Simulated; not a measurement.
In doubt: one-shot GW on d or f shells is unsure, so the values of those runs are not to be relied on.

A series of runs on LuVO4 (I4_1/a).

```yaml
crystal:
  lattice:
    - [-2.46924, 2.46924, 5.43919]
    - [2.46924, -2.46924, 5.43919]
    - [2.46924, 2.46924, -5.43919]
  atoms:
    - { symbol: Lu, position: [0.50000, 0.50000, 0.00000] }
    - { symbol: Lu, position: [0.25000, 0.75000, 0.50000] }
    - { symbol: V, position: [0.00000, 0.00000, 0.00000] }
    - { symbol: V, position: [0.75000, 0.25000, 0.50000] }
    - { symbol: O, position: [0.92932, 0.82625, 0.59180] }
    - { symbol: O, position: [0.57625, 0.48445, 0.39693] }
    - { symbol: O, position: [0.08751, 0.17932, 0.60307] }
    - { symbol: O, position: [0.23445, 0.33751, 0.40820] }
    - { symbol: O, position: [0.51555, 0.91249, 0.09180] }
    - { symbol: O, position: [0.66249, 0.07068, 0.89693] }
    - { symbol: O, position: [0.17375, 0.76555, 0.10307] }
    - { symbol: O, position: [0.82068, 0.42375, 0.90820] }
```

The cell is the Materials Project's (PBE, PBE+U or r2SCAN) relaxed one; the ions were relaxed with r2SCAN. Spin-orbit coupling is left out unless a run names it.

G0W0 on r2SCAN, 4×4×4 mesh, hard PAW files, bands and screening cutoff raised together. Program: an electronic-structure code.

```csv
run,1000 / bands,G0W0 gap (eV)
"2293 bands, 380 eV",0.4361,4.484
"850 bands, 190 eV",1.176,4.492
"409 bands, 110 eV",2.445,4.529
```

Q: Fit the values against 1000 / bands by a straight line and predict the withheld run, 1398 bands, 270 eV (1000 / bands = 0.7153). How good is the prediction?

Least squares: the means are x = 1.353 and y = 4.502 eV; Σ(x − x̄)(y − ȳ) = 0.04785 and Σ(x − x̄)² = 2.064, so the slope is 0.02318.

G0W0: 4.470 +0.0232 x eV, with an r.m.s. residual of 0.004 eV. It predicts 4.487 eV; the run gave 4.491 eV, a miss of +0.004 eV, 9 % of the range of the series.

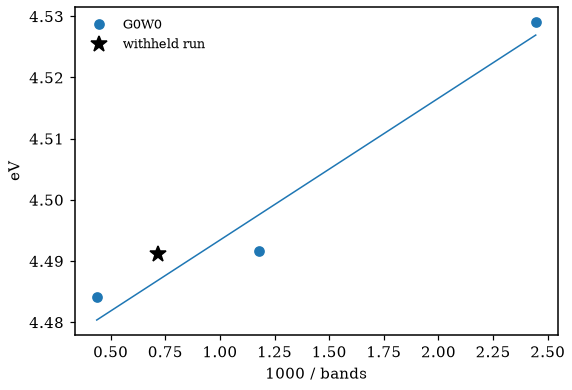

The fit and the withheld run.

The intercept estimates the gap at the basis limit on this mesh; the two highest rungs alone give 4.473 eV.

Limits: not at the basis limit; no spin polarisation; d states lean on the start; no spin-orbit coupling.

[Paths, hosts, dates, memory and timing lines, banners, echoed tables and standing remarks are left out of the program output.]

Measured cost of this study's runs, whether or not they are used above (G0W0, r2SCAN, LuVO4, 12 atoms, k-mesh 4×4×4, cutoff 1050 eV, contour deformation), all on 1 × NVIDIA H100 80GB HBM3 (shared by up to 3 runs) with 4 threads of AMD EPYC 7R13 (Zen 3), shared host:

| empty bands | screening cutoff | wall time |
| --- | --- | --- |
| 347 | 110 eV | 1.8 min |
| 788 | 190 eV | 2.9 min |
| 1336 | 270 eV | 4.9 min |
| 2231 | 380 eV | 9.5 min |

[Logs are printed without paths, hosts, clocks, repeated set-up lines and the standing remarks that a program may print on its own settings, such as how far it seeks lower states.]

[Runs of the session that timed out or met a known fault of the program may be left out.]

[Cells called generated may have been cut or substituted from an entry of the Crystallography Open Database or the Materials Project.]

[Hosts, paths, dates, database ids (printed as entryN), source tags and the programs' standing remarks are cut or masked in the printed files.]
